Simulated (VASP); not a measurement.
**A VASP study of H3CF (r2SCAN): structure first, properties next**

Wanted: the relaxed cell of H3CF and its properties. The steps: relaxing cell and atoms (r2SCAN), second relaxation, density, ELF and potential (r2SCAN), bands along the symmetry lines (r2SCAN), total and projected DOS (r2SCAN), field gradients at the nuclei (r2SCAN), volume scan with r2SCAN and fit for r2SCAN. The start is a cell from a database of measured crystal structures.

Method: r2SCAN; plane waves and PAW (H, C, F), in VASP 6.6.1.

## Step 1: Set-up

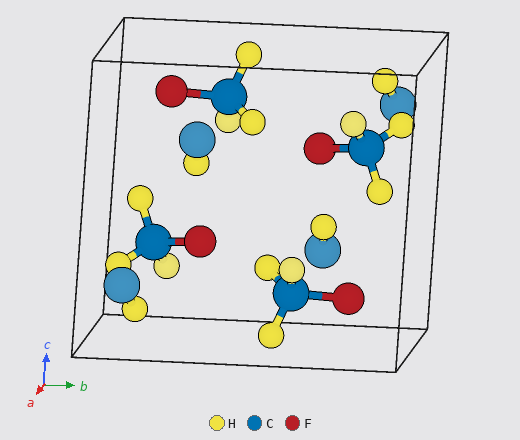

The cell as given, slightly off an axis (hydrogen yellow, carbon blue, fluorine red). Some periodic images of atoms are drawn too.

## Step 2: Relaxing cell and atoms (r2SCAN)

Properties are meant for the cell that this level of theory prefers, so cell and atoms are relaxed first (ISIF = 3) until forces and stress are small; EDIFFG sets the threshold. r2SCAN adds the kinetic-energy density, costs more than a GGA and is run with LASPH.

Contents of INCAR:

```
SYSTEM = H3CF
PREC = Accurate
ENCUT = 520
EDIFF = 1E-06
NELM = 100
ISMEAR = 0
SIGMA = 0.05
LREAL = .FALSE.
ALGO = Normal
METAGGA = R2SCAN
LASPH = .TRUE.
NBANDS = 48
LORBIT = 11
LWAVE = .FALSE.
LCHARG = .FALSE.
KPAR = 8
IBRION = 2
NSW = 60
ISIF = 3
EDIFFG = -0.01
```

Contents of POSCAR:

```
H3CF
1.0
    3.9598000000      0.0000000000      0.0000000000
    0.0000000000      7.5023000000      0.0000000000
   -2.6387788525      0.0000000000      6.3002963754
H C F
12 4 4
Direct
    0.1471000000      0.6714000000      0.3495000000
    0.8529000000      0.1714000000      0.1505000000
    0.8529000000      0.3286000000      0.6505000000
    0.1471000000      0.8286000000      0.8495000000
    0.8850000000      0.5987000000      0.0876000000
    0.1150000000      0.0987000000      0.4124000000
    0.1150000000      0.4013000000      0.9124000000
    0.8850000000      0.9013000000      0.5876000000
    0.7324000000      0.5594000000      0.2914000000
    0.2676000000      0.0594000000      0.2086000000
    0.2676000000      0.4406000000      0.7086000000
    0.7324000000      0.9406000000      0.7914000000
    0.8757000000      0.6501000000      0.2310000000
    0.1243000000      0.1501000000      0.2690000000
    0.1243000000      0.3499000000      0.7690000000
    0.8757000000      0.8499000000      0.7310000000
    0.6798000000      0.8103000000      0.1923000000
    0.3202000000      0.3103000000      0.3077000000
    0.3202000000      0.1897000000      0.8077000000
    0.6798000000      0.6897000000      0.6923000000
```

Contents of KPOINTS:

```
Automatic mesh
0
Gamma
6 3 4
0 0 0
```

PAW data sets: H, C and F (PBE family, release 64).

The run is started by

```console
$ mpirun -np 8 vasp_std
```

Log:

```text
[banner, memory and clock lines left out]
running    8 mpi-ranks, on    1 nodes
 distrk:  each k-point on    1 cores,    8 groups
 distr:  one band on    1 cores,    1 groups

 POSCAR found type information on POSCAR H C F
 POSCAR found :  3 types and      20 ions
|                                                                             |
|           W    W    AA    RRRRR   N    N  II  N    N   GGGG   !!!           |
|           W    W   A  A   R    R  NN   N  II  NN   N  G    G  !!!           |
|           W    W  A    A  R    R  N N  N  II  N N  N  G       !!!           |
|           W WW W  AAAAAA  RRRRR   N  N N  II  N  N N  G  GGG   !            |
|           WW  WW  A    A  R   R   N   NN  II  N   NN  G    G                |
|           W    W  A    A  R    R  N    N  II  N    N   GGGG   !!!           |
|                                                                             |
|     For optimal performance we recommend to set                             |
|       NCORE = 2 up to number-of-cores-per-socket                            |
|     NCORE specifies how many cores store one orbital (NPAR=cpu/NCORE).      |
|     This setting can greatly improve the performance of VASP for DFT.       |
|     The default, NCORE=1 might be grossly inefficient on modern             |
|     multi-core architectures or massively parallel machines. Do your        |
|     Unfortunately you need to use the default for GW and RPA                |
|     calculations (for HF NCORE is supported but not extensively tested      |
|     yet).                                                                   |
|                                                                             |

|                                                                             |
|               ----> ADVICE to this user running VASP <----                  |
|                                                                             |
|     You have a (more or less) 'large supercell' and for larger cells it     |
|     might be more efficient to use real-space projection operators.         |
|     Therefore, try LREAL= Auto in the INCAR file.                           |
|     Mind: For very accurate calculation, you might also keep the            |
|     reciprocal projection scheme (i.e. LREAL=.FALSE.).                      |
|                                                                             |

|                                                                             |
|               ----> ADVICE to this user running VASP <----                  |
|                                                                             |
|     You enforced a specific xc type in the INCAR file but a different       |
|     [... a line on the potential file left out ...]
|     I HOPE YOU KNOW WHAT YOU ARE DOING!                                     |
|                                                                             |

 LDA part: xc-table for (None), standard interpolation
 POSCAR, INCAR and KPOINTS ok, starting setup
 FFT: planning ... GRIDC
 FFT: planning ... GRID_SOFT
 FFT: planning ... GRID
 WAVECAR not read
 entering main loop
       N       E                     dE             d eps       ncg     rms          rms(c)
DAV:   1     0.255826188430E+03    0.25583E+03   -0.27528E+04  2696   0.105E+03
DAV:   2    -0.103480508122E+03   -0.35931E+03   -0.34715E+03  3400   0.251E+02
DAV:   3    -0.127125097855E+03   -0.23645E+02   -0.23496E+02  3400   0.645E+01
DAV:   4    -0.127365603880E+03   -0.24051E+00   -0.24032E+00  3144   0.743E+00
DAV:   5    -0.127368069550E+03   -0.24657E-02   -0.24655E-02  3384   0.732E-01    0.163E+01
DAV:   6    -0.106467338057E+03    0.20901E+02   -0.40787E+00  3024   0.922E+00    0.967E+00
DAV:   7    -0.105396747355E+03    0.10706E+01   -0.34201E+00  3352   0.826E+00    0.361E+00
DAV:   8    -0.105314365695E+03    0.82382E-01   -0.18143E-01  3160   0.340E+00    0.150E+00
DAV:   9    -0.105330901705E+03   -0.16536E-01   -0.79759E-02  2768   0.168E+00    0.367E-01
DAV:  10    -0.105332415253E+03   -0.15135E-02   -0.58343E-03  3120   0.670E-01    0.132E-01
DAV:  11    -0.105334721131E+03   -0.23059E-02   -0.44170E-03  2816   0.352E-01    0.110E-01
DAV:  12    -0.105334617472E+03    0.10366E-03   -0.62090E-04  3432   0.204E-01    0.176E-02
DAV:  13    -0.105334662363E+03   -0.44891E-04   -0.12760E-04  2864   0.561E-02    0.737E-03
DAV:  14    -0.105334667653E+03   -0.52907E-05   -0.13821E-05  3104   0.255E-02    0.667E-03
DAV:  15    -0.105334667260E+03    0.39291E-06   -0.18251E-06  2320   0.914E-03
   1 F= -.10533467E+03 E0= -.10533467E+03  d E =-.105335E+03
 curvature:   0.00 expect dE= 0.000E+00 dE for cont linesearch  0.000E+00
 trial: gam= 0.00000 g(F)=  0.488E+00 g(S)=  0.101E+00 ort = 0.000E+00 (trialstep = 0.100E+01)
 search vector abs. value=  0.589E+00
 bond charge predicted
       N       E                     dE             d eps       ncg     rms          rms(c)
DAV:   1    -0.105227188025E+03    0.10748E+00   -0.43039E+01  2696   0.350E+01    0.307E+00
DAV:   2    -0.105236166391E+03   -0.89784E-02   -0.14526E+00  3384   0.732E+00    0.143E+00
DAV:   3    -0.105239894870E+03   -0.37285E-02   -0.26445E-01  3024   0.295E+00    0.786E-01
DAV:   4    -0.105234858308E+03    0.50366E-02   -0.33569E-02  3120   0.142E+00    0.489E-01
DAV:   5    -0.105236404902E+03   -0.15466E-02   -0.81558E-03  2800   0.510E-01    0.171E-01
DAV:   6    -0.105235879525E+03    0.52538E-03   -0.20538E-03  3208   0.327E-01    0.355E-02
DAV:   7    -0.105235909812E+03   -0.30287E-04   -0.48632E-04  2976   0.109E-01    0.348E-02
DAV:   8    -0.105235895411E+03    0.14400E-04   -0.25606E-05  3336   0.402E-02    0.130E-02
DAV:   9    -0.105235895024E+03    0.38689E-06   -0.13623E-05  3032   0.198E-02    0.343E-03
DAV:  10    -0.105235894991E+03    0.33943E-07   -0.52779E-07  1736   0.431E-03
   2 F= -.10523589E+03 E0= -.10523589E+03  d E =0.987723E-01
[... from here on, the cycles between the ionic steps are left out ...]
   3 F= -.10545451E+03 E0= -.10545451E+03  d E =-.119839E+00
   4 F= -.10545546E+03 E0= -.10545546E+03  d E =-.957250E-03
   5 F= -.10547614E+03 E0= -.10547614E+03  d E =-.216370E-01
   6 F= -.10549652E+03 E0= -.10549652E+03  d E =-.203738E-01
   7 F= -.10549662E+03 E0= -.10549662E+03  d E =-.204731E-01
   8 F= -.10549775E+03 E0= -.10549775E+03  d E =-.113190E-02
   9 F= -.10549775E+03 E0= -.10549775E+03  d E =-.113468E-02
  10 F= -.10549859E+03 E0= -.10549859E+03  d E =-.835144E-03
  11 F= -.10550061E+03 E0= -.10550061E+03  d E =-.285555E-02
  12 F= -.10550248E+03 E0= -.10550248E+03  d E =-.473183E-02
  13 F= -.10550427E+03 E0= -.10550427E+03  d E =-.178239E-02
  14 F= -.10550636E+03 E0= -.10550636E+03  d E =-.387264E-02
  15 F= -.10550756E+03 E0= -.10550756E+03  d E =-.120961E-02
  16 F= -.10550931E+03 E0= -.10550931E+03  d E =-.295607E-02
  17 F= -.10551119E+03 E0= -.10551119E+03  d E =-.483316E-02
  18 F= -.10551133E+03 E0= -.10551133E+03  d E =-.497557E-02
  19 F= -.10551234E+03 E0= -.10551234E+03  d E =-.100708E-02
  20 F= -.10551235E+03 E0= -.10551235E+03  d E =-.102083E-02
  21 F= -.10551235E+03 E0= -.10551235E+03  d E =-.101843E-02
  22 F= -.10551235E+03 E0= -.10551235E+03  d E =-.102073E-02
  23 F= -.10551253E+03 E0= -.10551253E+03  d E =-.180392E-03
  24 F= -.10551258E+03 E0= -.10551258E+03  d E =-.232341E-03
  25 F= -.10551269E+03 E0= -.10551269E+03  d E =-.101037E-03
  26 F= -.10551275E+03 E0= -.10551275E+03  d E =-.166990E-03
  27 F= -.10551275E+03 E0= -.10551275E+03  d E =-.169243E-03
  28 F= -.10551277E+03 E0= -.10551277E+03  d E =-.142216E-04
 trial-energy change:   -0.000014  1 .order   -0.000013   -0.000045    0.000019
 step:   0.3531(harm=  0.3531)  dis= 0.00026  next Energy=  -105.512769 (dE=-0.158E-04)
 bond charge predicted
       N       E                     dE             d eps       ncg     rms          rms(c)
DAV:   1    -0.105512768548E+03   -0.57055E-06   -0.33959E-04  2688   0.916E-02    0.508E-03
DAV:   2    -0.105512769246E+03   -0.69756E-06   -0.86616E-06  3240   0.150E-02
  29 F= -.10551277E+03 E0= -.10551277E+03  d E =-.159776E-04
 curvature:  -0.27 expect dE=-0.117E-04 dE for cont linesearch -0.291E-07
 trial: gam= 0.37954 g(F)=  0.307E-04 g(S)=  0.129E-04 ort = 0.385E-05 (trialstep = 0.470E+00)
 search vector abs. value=  0.662E-04
 reached required accuracy - stopping structural energy minimisation
```

Wall time 39 min (8 MPI ranks of AMD EPYC 7R43, shared host); peak memory 3.5 GiB.

Lines that name or quote the potential files are left out of all logs, and their timing lines are given in words.

From OUTCAR (step 2):

```text
ion  position               nearest neighbor table
   1  0.147  0.671  0.349-  13 1.08
   2  0.853  0.171  0.151-  14 1.08
   3  0.853  0.329  0.651-  15 1.08
   4  0.147  0.829  0.849-  16 1.08
   5  0.885  0.599  0.088-  13 1.07
   6  0.115  0.099  0.412-  14 1.07
   7  0.115  0.401  0.912-  15 1.07
   8  0.885  0.901  0.588-  16 1.07
   9  0.732  0.559  0.291-  13 1.07
  10  0.268  0.059  0.209-  14 1.07
  11  0.268  0.441  0.709-  15 1.07
  12  0.732  0.941  0.791-  16 1.07
  13  0.876  0.650  0.231-   9 1.07   5 1.07   1 1.08  17 1.40
  14  0.124  0.150  0.269-  10 1.07   6 1.07   2 1.08  18 1.40
  15  0.124  0.350  0.769-  11 1.07   7 1.07   3 1.08  19 1.40
  16  0.876  0.850  0.731-  12 1.07   8 1.07   4 1.08  20 1.40
  17  0.680  0.810  0.192-  13 1.40
  18  0.320  0.310  0.308-  14 1.40
  19  0.320  0.190  0.808-  15 1.40
  20  0.680  0.690  0.692-  16 1.40

  LATTYP: Found a simple monoclinic cell.
 ALAT       =     3.9598000000
 B/A-ratio  =     1.8946158897
 C/A-ratio  =     1.6256629123
 COS(beta)  =    -0.2052135441

 Subroutine GETGRP returns: Found  4 space group operations
 (whereof  2 operations were pure point group operations)

The static configuration has the point symmetry S_2 .
 The point group associated with its full space group is C_2h.

 Found     28 irreducible k-points:

   k-points           NKPTS =     28   k-points in BZ     NKDIM =     28   number of bands    NBANDS=     48

   dimension x,y,z NGX =    30 NGY =   56 NGZ =   54
   dimension x,y,z NGXF=    60 NGYF=  112 NGZF=  108

   ENCUT  =  520.0 eV  38.22 Ry    6.18 a.u.   7.36 13.95 12.70*2*pi/ulx,y,z

   NELECT =      56.0000    total number of electrons

 k-points in reciprocal lattice and weights: Automatic mesh
   0.00000000  0.00000000  0.00000000       0.014
   0.16666667  0.00000000  0.00000000       0.028
   0.33333333  0.00000000  0.00000000       0.028
   0.50000000  0.00000000  0.00000000       0.014
   0.00000000  0.33333333  0.00000000       0.028
   0.16666667  0.33333333  0.00000000       0.056
   0.33333333  0.33333333  0.00000000       0.056
   0.50000000  0.33333333  0.00000000       0.028
   0.00000000  0.00000000  0.25000000       0.028
[...]
0.33333333  0.33333333  0.50000000       0.056
   0.50000000  0.33333333  0.50000000       0.028

 average (electrostatic) potential at core
       1 -40.4385       2 -40.4385       3 -40.4385       4 -40.4385       5 -40.5333
       6 -40.5333       7 -40.5333       8 -40.5333       9 -40.4513      10 -40.4513
      11 -40.4513      12 -40.4513      13 -58.1285      14 -58.1286      15 -58.1286
      16 -58.1285      17 -85.5855      18 -85.5855      19 -85.5855      20 -85.5855

 E-fermi :  -3.8139

 k-point     1 :       0.0000    0.0000    0.0000
  band No.  band energies     occupation
    ...
     24      -4.6373      2.00000
     25      -4.6306      2.00000
     26      -4.2978      2.00000
     27      -4.1713      2.00000
     28      -4.0874      2.00000
     29       3.8716      0.00000
     30       3.9667      0.00000
     31       4.1652      0.00000
     32       6.0094      0.00000
     33       7.0040      0.00000
    ...

 k-point     2 :       0.1667    0.0000    0.0000
  band No.  band energies     occupation
    ...
     24      -4.5995      2.00000
     25      -4.4877      2.00000
     26      -4.4006      2.00000
     27      -4.2894      2.00000
     28      -4.1732      2.00000
     29       3.5905      0.00000
     30       4.2004      0.00000
     31       4.6616      0.00000
     32       6.5282      0.00000
     33       6.6682      0.00000
    ...

 k-point     3 :       0.3333    0.0000    0.0000
  band No.  band energies     occupation
    ...
     24      -4.6345      2.00000
     25      -4.5397      2.00000
     26      -4.4381      2.00000
     27      -4.3552      2.00000
     28      -4.2600      2.00000
     29       3.8097      0.00000
     30       4.3952      0.00000
     31       5.4701      0.00000
     32       5.8485      0.00000
     33       6.1821      0.00000
    ...

  Total        0.0247325      0.0383796      0.0085729      0.0000000      0.0000000      0.0399932
  in kB        0.2227290      0.3456289      0.0772040      0.0000000      0.0000000      0.3601595
  external PRESSURE =       0.2151873 kB  Pullay stress =       0.0000000 kB

  energy-cutoff  :      520.00
  volume of cell :      177.91
      direct lattice vectors                 reciprocal lattice vectors
     3.893167520  0.000000000  0.001761871     0.256811558  0.000000000  0.107604450
     0.000000000  7.387060132  0.000000000     0.000000000  0.135371851  0.000000000
    -2.591552089  0.000000000  6.185065127    -0.000073155  0.000000000  0.161649133

 POSITION                                       TOTAL-FORCE (eV/Angst)
 -----------------------------------------------------------------------------------
     -0.30654      4.97464      2.18150         0.000763      0.002633      0.003496
      2.90393      1.28111      0.91280        -0.000763      0.002633     -0.003496
      1.60815      2.41242      4.00533        -0.000763     -0.002633     -0.003496
     -1.60232      6.10595      5.27403         0.000763     -0.002633      0.003496
      3.22753      4.44021      0.50589        -0.001781      0.004295     -0.002287
     -0.63014      0.74668      2.58840         0.001781      0.004295      0.002287
     -1.92592      2.94685      5.68094         0.001781     -0.004295      0.002287
      1.93176      6.64038      3.59842        -0.001781     -0.004295     -0.002287
      2.06517      4.08844      1.82848         0.001840      0.000561      0.004503
      0.53222      0.39491      1.26582        -0.001840      0.000561     -0.004503
     -0.76356      3.29862      4.35835        -0.001840     -0.000561     -0.004503
      0.76940      6.99215      4.92101         0.001840     -0.000561      0.004503
      2.80674      4.78847      1.44739         0.006194     -0.001516     -0.003417
     -0.20935      1.09494      1.64690        -0.006194     -0.001516      0.003417
     -1.50513      2.59859      4.73944        -0.006194      0.001516      0.003417
      1.51097      6.29212      4.53992         0.006194      0.001516     -0.003417
      2.14928      6.02120      1.18613        -0.001807     -0.001878      0.005402
      0.44811      2.32767      1.90817         0.001807     -0.001878     -0.005402
     -0.84767      1.36586      5.00070         0.001807      0.001878     -0.005402
      0.85351      5.05939      4.27866        -0.001807      0.001878      0.005402
 -----------------------------------------------------------------------------------
    total drift:                                0.000000      0.000000     -0.000000

  FREE ENERGIE OF THE ION-ELECTRON SYSTEM (eV)
  ---------------------------------------------------
  free  energy   TOTEN  =      -105.5127692460 eV

  energy  without entropy=     -105.5127692460  energy(sigma->0) =     -105.51276925

 reached required accuracy - stopping structural energy minimisation

 total charge
# of ion       s       p       d       tot
------------------------------------------
    1        0.655   0.049   0.000   0.704
    2        0.655   0.049   0.000   0.704
    3        0.655   0.049   0.000   0.704
    4        0.655   0.049   0.000   0.704
    5        0.658   0.048   0.000   0.706
    6        0.658   0.048   0.000   0.706
    7        0.658   0.048   0.000   0.706
    8        0.658   0.048   0.000   0.706
    9        0.655   0.048   0.000   0.704
   10        0.655   0.048   0.000   0.704
   11        0.655   0.048   0.000   0.704
   12        0.655   0.048   0.000   0.704
   13        0.853   1.688   0.000   2.541
   14        0.853   1.688   0.000   2.541
   15        0.853   1.688   0.000   2.541
   16        0.853   1.688   0.000   2.541
   17        1.745   4.386   0.000   6.131
   18        1.745   4.386   0.000   6.131
   19        1.745   4.386   0.000   6.131
   20        1.745   4.386   0.000   6.131
--------------------------------------------------
tot         18.265  24.879   0.000  43.144

[... 3 further parts left out ...]
```

CONTCAR:

```
H3CF
   1.00000000000000
     3.8931675203018763    0.0000000000000000    0.0017618708855298
     0.0000000000000000    7.3870601322307206    0.0000000000000000
    -2.5915520891044270    0.0000000000000000    6.1850651271715007
  H               C               F
    12     4     4
Direct
     0.1560159620295009    0.6734266923920290    0.3526594677931363
     0.8439840379704994    0.1734266923920293    0.1473405322068637
     0.8439840379704994    0.3265733076079708    0.6473405322068639
     0.1560159620295009    0.8265733076079710    0.8526594677931361
     0.8833037789587804    0.6010790023633314    0.0815406642238120
     0.1166962210412194    0.1010790023633314    0.4184593357761880
     0.1166962210412194    0.3989209976366686    0.9184593357761881
     0.8833037789587804    0.8989209976366686    0.5815406642238119
     0.7271121073158724    0.5534600383010834    0.2954204181765747
     0.2728878926841279    0.0534600383010835    0.2045795818234253
     0.2728878926841279    0.4465399616989166    0.7045795818234254
     0.7271121073158724    0.9465399616989166    0.7954204181765746
     0.8765492595781966    0.6482246013573417    0.2337639533059138
     0.1234507404218035    0.1482246013573415    0.2662360466940863
     0.1234507404218035    0.3517753986426587    0.7662360466940864
     0.8765492595781966    0.8517753986426583    0.7337639533059136
     0.6795929170806539    0.8151008827758777    0.1915790638169192
     0.3204070829193459    0.3151008827758776    0.3084209361830806
     0.3204070829193459    0.1848991172241225    0.8084209361830806
     0.6795929170806539    0.6848991172241223    0.6915790638169194
```

The gap is read on the k-mesh alone, so it is an upper bound where the band edges lie off the mesh. The bonds form molecules, held to each other by dispersion, which r2SCAN holds only at short range, so the spacing between them may come out too wide. The PAW data sets were made with PBE, which is usual practice but a small mismatch for other functionals. The run keeps the 4 symmetry operations of its start, so it cannot find a distortion of lower symmetry.

(Continued in part 2 of 7.)

[Lines on the potential files, build, host, timing and source positions are cut from VASP's logs without a mark.]

[Logs are printed without paths, hosts, clocks, repeated set-up lines and the standing remarks that a program may print on its own settings, such as how far it seeks lower states.]

[Hosts, paths, dates, database ids (printed as entryN), source tags and the programs' standing remarks are cut or masked in the printed files.]

[A measured line is paired with the nearest computed mode of its activity, which favours agreement.]

[In band tables of VASP the shares of atoms and orbitals are scaled to a sum of 1 inside the atoms' spheres.]
